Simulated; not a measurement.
**C3H6BF: a spread of methods and bases**

How do the results and run time of C3H6BF respond when the settings are drawn wide?

Method: the settings change from run to run; program: unnamed code, Gaussian basis.

### Step 1. The molecule

The geometry comes from an earlier relaxation with PBE0-D4 in a triple-zeta def2 set; it is a stationary point, not always the lowest conformer.

SMILES `B/C=C(/C)F`, 11 atoms, charge 0, spin multiplicity 1.

Atoms are counted from 1 here; the program's logs count them from 0.

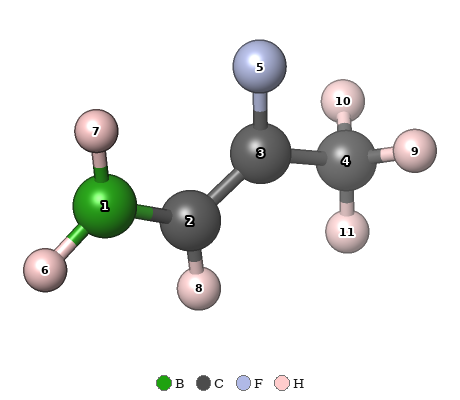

The geometry (boron green, carbon dark grey, fluorine light blue, hydrogen pink); atoms are numbered from 1 in the order of the file.

### Step 2. PBE-QIDH/def2-mTZVPP

This run has atoms shaken by 0.08 Å, a point charge of 1.00 e beside it, relativity set to scalar, the search for lower states set to light.

Input file in.yaml:

```yaml
crystal:
  periodic: [false, false, false]
  atoms:
    - {symbol: B, position_ang: [-0.812324, 1.567618, 1.419743]}
    - {symbol: C, position_ang: [-0.136612, 0.194562, 0.750826]}
    - {symbol: C, position_ang: [-0.055497, -0.154216, -0.418465]}
    - {symbol: C, position_ang: [0.648618, -1.308253, -1.005175]}
    - {symbol: F, position_ang: [-0.054442, 0.882362, -1.364496]}
    - {symbol: H, position_ang: [-1.022704, 1.651423, 2.488203]}
    - {symbol: H, position_ang: [-0.897531, 2.268070, 0.549057]}
    - {symbol: H, position_ang: [-0.055866, -0.592479, 1.555903]}
    - {symbol: H, position_ang: [1.598178, -1.079905, -1.505310]}
    - {symbol: H, position_ang: [0.036680, -1.690497, -1.907456]}
    - {symbol: H, position_ang: [0.813800, -1.996798, -0.247513]}
basis:
  gaussian: {orbitals: def2-mTZVPP, point_charges: [{charge: 1.00, position_ang: [5.844, -0.482, -0.435]}]}
hamiltonian: {xc: {name: PBE-QIDH}, pseudopotentials: {relativity: scalar}}
scf: {lower_state_search: light}
output: {forces: true}
```

The run is started by

```
dft run in.yaml --threads 4 --pin off --events-out ev --progress --plain --max-ram 10444MiB
```

What it wrote:

```text
Functional definition: PBE-QIDH
  name "PBE-QIDH"
  cite "Brémond, Sancho-García, Pérez-Jiménez & Adamo, J. Chem. Phys. 141, 031101 (2014) doi:10.1063/1.4890314"
  cite "Perdew, Burke & Ernzerhof, Phys. Rev. Lett. 77, 3865 (1996) doi:10.1103/PhysRevLett.77.3865"
  parameter a = 3^(-1/3)
  parameter c = 1/3
  exchange = (1 - a)*pbe_x + a*exact_x
  correlation = (1 - c)*pbe_c + c*(mp2_os + mp2_ss)
1196 factors; integrals over basis functions are off by at most 1.5e-3 eV
mean field evaluation 1: about -6584.5091 eV, gradient 3.9e1 eV
mean field evaluation 2: about -6584.5959 eV, gradient 3.9e1 eV
mean field evaluation 4: about -6588.1099 eV, gradient 2.6e0 eV
mean field evaluation 8: about -6588.1349 eV, gradient 3.0e-1 eV
mean field evaluation 16: about -6588.1352 eV, gradient 2.8e-4 eV
mean field -6588.13519850 eV, -242.1095029465 hartree, gradient 1.3e-6 eV, S^2 0.000000; 0 other end points of the search recorded, 0 dependent functions left out
5 core orbitals not correlated: weight in the atoms' cores, before any rotation towards them, 1.000 or more for the frozen orbitals, at most 0.000 for the correlated occupied ones
reference -6588.13521113 eV, -242.1095034106 hartree; 14, 14 occupied and 111, 111 virtual orbitals, 1196 factors
second order -22.15265826 eV of doubles, -0.00000000 eV of singles
the calculation of the forces begins
Total energy: -6595.51943055 eV, -242.3808684691 hartree
Relativity: scalar
Atom 0 at    -0.812324     1.567618     1.419743 Å, force     2.335896    -3.273825    -3.972245 eV/Å
Atom 1 at    -0.136612     0.194562     0.750826 Å, force    -2.956231     1.968564    11.683808 eV/Å
Atom 2 at    -0.055497    -0.154216    -0.418465 Å, force     3.565735     0.491310    -8.407831 eV/Å
Atom 3 at     0.648618    -1.308253    -1.005175 Å, force    -1.736056     0.052550    -3.415510 eV/Å
Atom 4 at    -0.054442     0.882362    -1.364496 Å, force    -0.753148    -0.987267     0.169659 eV/Å
Atom 5 at    -1.022704     1.651423     2.488203 Å, force    -0.626813     0.274117     2.725311 eV/Å
Atom 6 at    -0.897531     2.268070     0.549057 Å, force    -0.727161     2.011089    -0.756038 eV/Å
Atom 7 at    -0.055866    -0.592479     1.555903 Å, force     0.233417     0.523559    -1.353852 eV/Å
Atom 8 at     1.598178    -1.079905    -1.505310 Å, force    -0.219645     0.598671     0.523490 eV/Å
Atom 9 at     0.036680    -1.690497    -1.907456 Å, force     0.806170     0.056572     1.787736 eV/Å
Atom 10 at     0.813800    -1.996798    -0.247513 Å, force     0.087459    -1.740332     1.017693 eV/Å
Dipole moment:    -0.072914    -0.323031     0.221686 e Å
```

Wall time 8 s (4 threads of Arm Neoverse N1, shared host); peak memory 0.47 GiB.

Largest force 12.212 eV/Å, dipole 1.91 D.

### Step 3. SVWN5/aug-cc-pVTZ

This run has multiplicity 3, a point charge of -1.00 e beside it, relativity set to scalar, high accuracy.

Input file in.yaml:

```yaml
crystal:
  periodic: [false, false, false]
  atoms:
    - {symbol: B, position_ang: [-0.758723, 1.512994, 1.333183]}
    - {symbol: C, position_ang: [-0.198060, 0.197652, 0.811143]}
    - {symbol: C, position_ang: [0.097530, -0.043155, -0.475470]}
    - {symbol: C, position_ang: [0.641586, -1.280326, -1.076748]}
    - {symbol: F, position_ang: [-0.092092, 0.896839, -1.401598]}
    - {symbol: H, position_ang: [-0.995157, 1.638852, 2.499679]}
    - {symbol: H, position_ang: [-0.967864, 2.427333, 0.593294]}
    - {symbol: H, position_ang: [-0.002498, -0.640018, 1.474247]}
    - {symbol: H, position_ang: [1.587930, -1.063522, -1.580413]}
    - {symbol: H, position_ang: [-0.048180, -1.658171, -1.836912]}
    - {symbol: H, position_ang: [0.800729, -2.045480, -0.319906]}
basis:
  gaussian: {orbitals: aug-cc-pVTZ, point_charges: [{charge: -1.00, position_ang: [5.877, -0.394, 0.298]}]}
magnetization: {spin_polarized: true, initial_magnetization: 2}
hamiltonian: {xc: {name: SVWN5}, pseudopotentials: {relativity: scalar}}
accuracy: high
output: {forces: true}
```

Same command.

What it wrote:

```text
Functional definition: SVWN5
  name "SVWN5"
  cite "Dirac, Proc. Camb. Phil. Soc. 26, 376 (1930) doi:10.1017/S0305004100016108"
  cite "Slater, Phys. Rev. 81, 385 (1951) doi:10.1103/PhysRev.81.385"
  cite "Vosko, Wilk & Nusair, Can. J. Phys. 58, 1200 (1980) doi:10.1139/p80-159"
  exchange = slater_x
  correlation = vwn5_c
5587 factors; integrals over basis functions are off by at most 3.1e-9 eV
mean field evaluation 1: about -6530.1950 eV, gradient 6.1e1 eV
mean field evaluation 2: about -6485.9719 eV, gradient 1.0e2 eV
mean field evaluation 4: about -6541.0766 eV, gradient 2.9e1 eV
mean field evaluation 8: about -6548.4378 eV, gradient 1.4e0 eV
mean field evaluation 16: about -6548.4473 eV, gradient 6.5e-4 eV
mean field evaluation 32: about -6547.4451 eV, gradient 1.0e1 eV
mean field -6548.44734256 eV, -240.6510011421 hartree, gradient 3.0e-8 eV, S^2 2.002780; 5 other end points of the search recorded, 0 dependent functions left out
the calculation of the forces begins
reference -6548.44735092 eV, -240.6510014494 hartree; 20, 18 occupied and 348, 350 virtual orbitals, 5587 factors
Total energy: -6548.44735092 eV, -240.6510014494 hartree
Relativity: scalar
Atom 0 at    -0.758723     1.512994     1.333183 Å, force    -0.206286     0.193717     0.513519 eV/Å
Atom 1 at    -0.198060     0.197652     0.811143 Å, force    -1.277410     1.765709     3.946732 eV/Å
Atom 2 at     0.097530    -0.043155    -0.475470 Å, force     1.866013    -2.469053    -5.516178 eV/Å
Atom 3 at     0.641586    -1.280326    -1.076748 Å, force    -0.490801     0.952815     0.731636 eV/Å
Atom 4 at    -0.092092     0.896839    -1.401598 Å, force    -0.219663     0.299468     0.528625 eV/Å
Atom 5 at    -0.995157     1.638852     2.499679 Å, force     0.003066    -0.069430     0.181439 eV/Å
Atom 6 at    -0.967864     2.427333     0.593294 Å, force    -0.009087     0.088970    -0.220662 eV/Å
Atom 7 at    -0.002498    -0.640018     1.474247 Å, force     0.083255    -0.264151     0.274405 eV/Å
Atom 8 at     1.587930    -1.063522    -1.580413 Å, force     0.436904    -0.015297    -0.209856 eV/Å
Atom 9 at    -0.048180    -1.658171    -1.836912 Å, force    -0.219676    -0.228842    -0.396196 eV/Å
Atom 10 at     0.800729    -2.045480    -0.319906 Å, force     0.112474    -0.215144     0.195382 eV/Å
Dipole moment:     0.537872    -0.855357    -0.353743 e Å
```

Run time: 75 s. Hardware: 4 threads of Arm Neoverse N1, shared host; peak memory 4.8 GiB.

Largest force 6.325 eV/Å, dipole 5.14 D, ⟨S²⟩ 2.003.

### Step 4. revPBE0/6-31G*

Set apart from the defaults: D3(BJ) with three-body dispersion.

in.yaml: that of step 3 with these lines changed.

```diff
@@ -15,6 +15,3 @@
 basis:
-  gaussian: {orbitals: aug-cc-pVTZ, point_charges: [{charge: -1.00, position_ang: [5.877, -0.394, 0.298]}]}
-magnetization: {spin_polarized: true, initial_magnetization: 2}
-hamiltonian: {xc: {name: SVWN5}, pseudopotentials: {relativity: scalar}}
-accuracy: high
-output: {forces: true}
+  gaussian: {orbitals: "6-31G*"}
+hamiltonian: {xc: {name: revPBE0}, dispersion: d3bjatm}
```

The command is unchanged.

What it wrote:

```text
Functional definition: revPBE0
  name "revPBE0"
  cite "Zhang & Yang, Phys. Rev. Lett. 80, 890 (1998) doi:10.1103/PhysRevLett.80.890"
  cite "Adamo & Barone, J. Chem. Phys. 110, 6158 (1999) doi:10.1063/1.478522"
  cite "Perdew, Burke & Ernzerhof, Phys. Rev. Lett. 77, 3865 (1996) doi:10.1103/PhysRevLett.77.3865"
  parameter a = 0.25
  parameter kappa = 1.245
  parameter beta = 0.06672455060314922
  exchange = (1 - a)*pbe_x(kappa = kappa, mu = beta*pi^2/3) + a*exact_x
  correlation = pbe_c(beta = beta)
1072 factors; their error is unknown
mean field evaluation 1: about -6593.9008 eV, gradient 4.3e1 eV
mean field evaluation 2: about -6592.9078 eV, gradient 4.6e1 eV
mean field evaluation 4: about -6598.1506 eV, gradient 2.0e0 eV
mean field evaluation 8: about -6598.1589 eV, gradient 1.2e-1 eV
mean field evaluation 16: about -6598.1144 eV, gradient 1.7e-4 eV
mean field -6598.11440944 eV, -242.4762321844 hartree, gradient 2.9e-5 eV, S^2 0.000000; 0 other end points of the search recorded, 0 dependent functions left out
reference -6598.11443168 eV, -242.4762330017 hartree; 19, 19 occupied and 68, 68 virtual orbitals, 1072 factors
Total energy: -6598.53657834 eV, -242.4917466054 hartree
```

It took 1.1 s on 4 threads of Arm Neoverse N1, shared host.

### Step 5. B97M-V/6-31G

Options: charge -1, multiplicity 2.

in.yaml: that of step 4 with these lines changed.

```diff
@@ -15,3 +15,6 @@
 basis:
-  gaussian: {orbitals: "6-31G*"}
-hamiltonian: {xc: {name: revPBE0}, dispersion: d3bjatm}
+  gaussian: {orbitals: 6-31G}
+total_charge: -1
+magnetization: {spin_polarized: true, initial_magnetization: 1}
+hamiltonian: {xc: {name: B97M-V}}
+output: {forces: true}
```

Launched as before.

What it wrote:

```text
Functional definition: B97M-V
  name "B97M-V"
  cite "Mardirossian & Head-Gordon, J. Chem. Phys. 142, 074111 (2015) doi:10.1063/1.4907719"
  cite "Becke, J. Chem. Phys. 107, 8554 (1997) doi:10.1063/1.475007"
  cite "Vydrov & Van Voorhis, J. Chem. Phys. 133, 244103 (2010) doi:10.1063/1.3521275"
  # Of w^i u^j: cxij and so on, Table III.
  parameter cx00 = 1.000
  parameter cx01 = 1.308
  parameter cx02 = 1.901
  parameter cx10 = 0.416
  parameter cx11 = 3.070
  parameter css00 = 1.000
  parameter css02 = -1.855
  parameter css10 = -5.668
  parameter css32 = -20.497
  parameter css42 = -20.364
  parameter cos00 = 1.000
  parameter cos01 = 1.573
  parameter cos03 = -6.298
  parameter cos10 = 2.535
  parameter cos32 = -6.427
  parameter b = 6.0
  parameter c = 0.01
  gx(w, u) = cx00 + cx01*u + cx02*u^2 + (cx10 + cx11*u)*w
  gss(w, u) = css00 + css02*u^2 + css10*w + (css32*w^3 + css42*w^4)*u^2
  gos(w, u) = cos00 + cos01*u + cos03*u^3 + cos10*w + cos32*w^3*u^2
  exchange = spin_sum(e_x_unif_s*gx(b97_w, b97_u_x))
  correlation = spin_sum(e_c_pw_mod_same_spin*gss(b97_w, b97_u_same))
      + integral(e_c_pw_mod_opposite_spin*gos(b97_w_opposite, b97_u_opposite)) + vv10(b, c)
774 factors; integrals over basis functions are off by at most 2.5e-4 eV
mean field evaluation 1: about -6591.0211 eV, gradient 3.5e1 eV
mean field evaluation 2: about -6566.3924 eV, gradient 6.9e1 eV
mean field evaluation 4: about -6598.2720 eV, gradient 6.2e0 eV
mean field evaluation 8: about -6598.4476 eV, gradient 1.5e-1 eV
mean field evaluation 16: about -6598.4479 eV, gradient 1.9e-4 eV
mean field -6598.44792272 eV, -242.4884885712 hartree, gradient 2.3e-5 eV, S^2 0.762688; 0 other end points of the search recorded, 0 dependent functions left out
the calculation of the forces begins
reference -6598.44796168 eV, -242.4884900032 hartree; 20, 19 occupied and 37, 38 virtual orbitals, 774 factors
Total energy: -6598.44796168 eV, -242.4884900032 hartree
Atom 0 at    -0.758723     1.512994     1.333183 Å, force     0.333535    -0.931235     0.024580 eV/Å
Atom 1 at    -0.198060     0.197652     0.811143 Å, force    -0.758188     1.434726     1.471049 eV/Å
Atom 2 at     0.097530    -0.043155    -0.475470 Å, force     0.973288    -3.241338     1.287663 eV/Å
Atom 3 at     0.641586    -1.280326    -1.076748 Å, force    -0.201584     0.519187     0.063382 eV/Å
Atom 4 at    -0.092092     0.896839    -1.401598 Å, force    -0.492180     2.592445    -2.760693 eV/Å
Atom 5 at    -0.995157     1.638852     2.499679 Å, force    -0.148987     0.144612     0.599659 eV/Å
Atom 6 at    -0.967864     2.427333     0.593294 Å, force    -0.124377     0.452184    -0.246281 eV/Å
Atom 7 at    -0.002498    -0.640018     1.474247 Å, force     0.035837    -0.196289     0.207901 eV/Å
Atom 8 at     1.587930    -1.063522    -1.580413 Å, force     0.390381    -0.270597    -0.303471 eV/Å
Atom 9 at    -0.048180    -1.658171    -1.836912 Å, force    -0.030382    -0.427343    -0.374132 eV/Å
Atom 10 at     0.800729    -2.045480    -0.319906 Å, force     0.022658    -0.076352     0.030343 eV/Å
Dipole moment:     0.504933    -1.002171    -0.878986 e Å
```

Wall time 7 s (4 threads of Arm Neoverse N1, shared host); peak memory 0.27 GiB.

Largest force 3.819 eV/Å, ⟨S²⟩ 0.763.

### Step 6. revPBE/def2-SVP

Set apart from the defaults: charge -1, multiplicity 2, atoms shaken by 0.15 Å.

Input file in.yaml:

```yaml
crystal:
  periodic: [false, false, false]
  atoms:
    - {symbol: B, position_ang: [-0.767345, 1.531471, 1.283722]}
    - {symbol: C, position_ang: [-0.518400, 0.069998, 0.821535]}
    - {symbol: C, position_ang: [0.155908, -0.071966, -0.553548]}
    - {symbol: C, position_ang: [0.675962, -1.025782, -1.205801]}
    - {symbol: F, position_ang: [-0.018839, 0.803240, -1.538265]}
    - {symbol: H, position_ang: [-1.304244, 1.572134, 2.601554]}
    - {symbol: H, position_ang: [-1.332962, 2.434765, 0.668842]}
    - {symbol: H, position_ang: [-0.223264, -0.475935, 1.656729]}
    - {symbol: H, position_ang: [1.603672, -1.198472, -1.406848]}
    - {symbol: H, position_ang: [-0.146226, -1.649588, -1.952230]}
    - {symbol: H, position_ang: [1.091351, -1.978116, -0.132136]}
basis:
  gaussian: {orbitals: def2-SVP}
total_charge: -1
magnetization: {spin_polarized: true, initial_magnetization: 1}
hamiltonian: {xc: {name: revPBE}}
```

The command is unchanged.

What it wrote:

```text
Functional definition: revPBE
  name "revPBE"
  cite "Zhang & Yang, Phys. Rev. Lett. 80, 890 (1998) doi:10.1103/PhysRevLett.80.890"
  cite "Perdew, Burke & Ernzerhof, Phys. Rev. Lett. 77, 3865 (1996) doi:10.1103/PhysRevLett.77.3865"
  parameter kappa = 1.245
  parameter beta = 0.06672455060314922
  exchange = pbe_x(kappa = kappa, mu = beta*pi^2/3)
  correlation = pbe_c(beta = beta)
1124 factors; their error is unknown
mean field evaluation 1: about -6574.3251 eV, gradient 5.1e1 eV
mean field evaluation 2: about -6468.7363 eV, gradient 1.2e2 eV
mean field evaluation 4: about -6585.1922 eV, gradient 2.5e1 eV
mean field evaluation 8: about -6589.0184 eV, gradient 6.2e-1 eV
mean field evaluation 16: about -6588.9656 eV, gradient 5.6e-3 eV
mean field -6588.96564290 eV, -242.1400212152 hartree, gradient 3.2e-5 eV, S^2 0.766207; 1 other end points of the search recorded, 0 dependent functions left out
reference -6588.96569314 eV, -242.1400230615 hartree; 20, 19 occupied and 80, 81 virtual orbitals, 1124 factors
Total energy: -6588.96569314 eV, -242.1400230615 hartree
```

Run time: 2.4 s. Hardware: 4 threads of Arm Neoverse N1, shared host.

⟨S²⟩ 0.766.

### Step 7. r2SCAN50/6-31G*

Set apart from the defaults: density fitting with cc-pVTZ-jkfit, D3(BJ) dispersion.

Input file in.yaml:

```yaml
crystal:
  periodic: [false, false, false]
  atoms:
    - {symbol: B, position_ang: [-0.758723, 1.512994, 1.333183]}
    - {symbol: C, position_ang: [-0.198060, 0.197652, 0.811143]}
    - {symbol: C, position_ang: [0.097530, -0.043155, -0.475470]}
    - {symbol: C, position_ang: [0.641586, -1.280326, -1.076748]}
    - {symbol: F, position_ang: [-0.092092, 0.896839, -1.401598]}
    - {symbol: H, position_ang: [-0.995157, 1.638852, 2.499679]}
    - {symbol: H, position_ang: [-0.967864, 2.427333, 0.593294]}
    - {symbol: H, position_ang: [-0.002498, -0.640018, 1.474247]}
    - {symbol: H, position_ang: [1.587930, -1.063522, -1.580413]}
    - {symbol: H, position_ang: [-0.048180, -1.658171, -1.836912]}
    - {symbol: H, position_ang: [0.800729, -2.045480, -0.319906]}
basis:
  gaussian: {orbitals: "6-31G*", fitting: {mean_field: cc-pVTZ-jkfit}}
hamiltonian: {xc: {name: r2SCAN50}, dispersion: d3bj}
```

Launched as before.

What it wrote:

```text
Warning: the engine holds no damping parameters fitted to this dispersion correction and functional, so the run takes those fitted to r2scan50 beside the three-body term, which d3bj leaves out (hamiltonian.dispersion, under Limitations)
Functional definition: r2SCAN50
  name "r2SCAN50"
  cite "Bursch, Neugebauer, Ehlert & Grimme, J. Chem. Phys. 156, 134105 (2022) doi:10.1063/5.0086040"
  cite "Furness, Kaplan, Ning, Perdew & Sun, J. Phys. Chem. Lett. 11, 8208 (2020) doi:10.1021/acs.jpclett.0c02405"
  cite "Furness, Kaplan, Ning, Perdew & Sun, J. Phys. Chem. Lett. 11, 9248 (2020) doi:10.1021/acs.jpclett.0c03077"
  parent r2scan
  parameter a = 0.5
  parameter k0 = 0.174
  parameter k1 = 0.065
  parameter a1 = 4.9479
  exchange = (1 - a)*r2scan_x(k0 = k0, k1 = k1, a1 = a1) + a*exact_x
  correlation = r2scan_c
575 factors; integrals over basis functions are off by at most 1.7e-1 eV
mean field evaluation 1: about -6593.2648 eV, gradient 3.5e1 eV
mean field evaluation 2: about -6594.3889 eV, gradient 2.8e1 eV
mean field evaluation 4: about -6596.1008 eV, gradient 1.6e0 eV
mean field evaluation 8: about -6596.1109 eV, gradient 6.0e-2 eV
mean field evaluation 16: about -6596.1109 eV, gradient 1.2e-5 eV
mean field -6596.11091825 eV, -242.4026052410 hartree, gradient 1.2e-5 eV, S^2 0.000000; 0 other end points of the search recorded, 0 dependent functions left out
reference -6596.11092214 eV, -242.4026053839 hartree; 19, 19 occupied and 68, 68 virtual orbitals, 575 factors
Total energy: -6596.17589937 eV, -242.4049932533 hartree
```

It took 2 s on 4 threads of Arm Neoverse N1, shared host.

### Step 8. RPBE/6-31++G**

Options: a grid of angular degree 23, D3(BJ) dispersion, the search for lower states set to light.

in.yaml: that of step 7 with these lines changed.

```diff
@@ -15,3 +15,5 @@
 basis:
-  gaussian: {orbitals: "6-31G*", fitting: {mean_field: cc-pVTZ-jkfit}}
-hamiltonian: {xc: {name: r2SCAN50}, dispersion: d3bj}
+  gaussian: {orbitals: "6-31++G**", final_grid: {core_spheres: 8, valence_spheres: 7, degree: 23}}
+hamiltonian: {xc: {name: RPBE}, dispersion: d3bj}
+scf: {lower_state_search: light}
+output: {forces: true}
```

The command is unchanged.

What it wrote:

```text
Functional definition: RPBE
  name "RPBE"
  cite "Hammer, Hansen & Nørskov, Phys. Rev. B 59, 7413 (1999) doi:10.1103/PhysRevB.59.7413"
  cite "Perdew, Burke & Ernzerhof, Phys. Rev. Lett. 77, 3865 (1996) doi:10.1103/PhysRevLett.77.3865"
  parameter kappa = 0.804
  parameter beta = 0.06672455060314922
  exchange = rpbe_x(kappa = kappa, mu = beta*pi^2/3)
  correlation = pbe_c(beta = beta)
1277 factors; their error is unknown
mean field evaluation 1: about -6588.0090 eV, gradient 7.3e1 eV
mean field evaluation 2: about -6571.3995 eV, gradient 1.0e2 eV
mean field evaluation 4: about -6601.2402 eV, gradient 1.3e1 eV
mean field evaluation 8: about -6601.6577 eV, gradient 2.8e-1 eV
mean field evaluation 16: about -6601.5772 eV, gradient 1.7e-3 eV
mean field -6601.57721823 eV, -242.6034880601 hartree, gradient 5.6e-5 eV, S^2 0.000000; 0 other end points of the search recorded, 0 dependent functions left out
the calculation of the forces begins
reference -6601.57730694 eV, -242.6034913203 hartree; 19, 19 occupied and 112, 112 virtual orbitals, 1277 factors
Total energy: -6602.55009475 eV, -242.6392406128 hartree
Atom 0 at    -0.758723     1.512994     1.333183 Å, force    -0.065430     0.139535     0.095152 eV/Å
Atom 1 at    -0.198060     0.197652     0.811143 Å, force    -0.209306     0.192987     0.866555 eV/Å
Atom 2 at     0.097530    -0.043155    -0.475470 Å, force     0.264507    -0.727270    -0.000007 eV/Å
Atom 3 at     0.641586    -1.280326    -1.076748 Å, force     0.083757    -0.191688    -0.089142 eV/Å
Atom 4 at    -0.092092     0.896839    -1.401598 Å, force    -0.200877     0.996635    -0.991927 eV/Å
Atom 5 at    -0.995157     1.638852     2.499679 Å, force    -0.042906     0.021078     0.217655 eV/Å
Atom 6 at    -0.967864     2.427333     0.593294 Å, force    -0.040956     0.171665    -0.132138 eV/Å
Atom 7 at    -0.002498    -0.640018     1.474247 Å, force     0.059062    -0.256681     0.201797 eV/Å
Atom 8 at     1.587930    -1.063522    -1.580413 Å, force     0.290790     0.039076    -0.159343 eV/Å
Atom 9 at    -0.048180    -1.658171    -1.836912 Å, force    -0.192808    -0.136316    -0.235813 eV/Å
Atom 10 at     0.800729    -2.045480    -0.319906 Å, force     0.054166    -0.249020     0.227211 eV/Å
Dipole moment:     0.223144    -0.532282    -0.191017 e Å
```

It took 1.3 s on 4 threads of Arm Neoverse N1, shared host.

Largest force 1.420 eV/Å, dipole 2.92 D.

(Continued in part 2 of 2.)
